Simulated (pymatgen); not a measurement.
# X-ray and neutron powder patterns of NaGa₄

NaGa₄ in the tetragonal space group I4/mmm; a = 4.223 Å and c = 11.190 Å. The two patterns below are simulations from the same structure, for Cu Kα radiation (1.5418 Å) and neutrons of 1.622 Å (without magnetic scattering). The axis Q = 4π sin θ/λ doesn’t depend on the wavelength, so lines of the same planes stand at the same place.

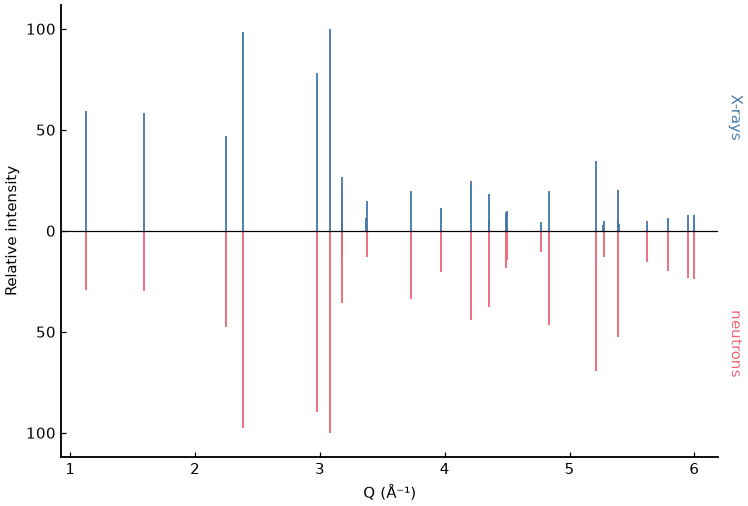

(114), at d = 2.042 Å, is the strongest line with both in the range shown. (314) goes from 34 % with X-rays to 69 % with neutrons. (002) goes from 59 % with X-rays to 29 % with neutrons. X-rays scatter from electrons, so Ga with 31 of them outweighs Na with 11, and the atoms' scattering falls off towards high Q. Neutrons scatter from nuclei, without such a fall-off, and with scattering lengths that have nothing to do with the number of electrons: 7.3 fm for Ga and 3.6 fm for Na. The X-ray pattern was computed with the atoms at rest, the neutron pattern with a B factor of 1.0 Å². Both patterns are scaled to their strongest line in the range shown, and some weak lines are left out.

What the underlying runs cost (pymatgen, NaGa4), all on 1 thread of Arm Neoverse V2, shared host:

| run | wall time |
| --- | --- |
| X-ray powder pattern | 1.3 s |
| neutron powder pattern | 1.3 s |
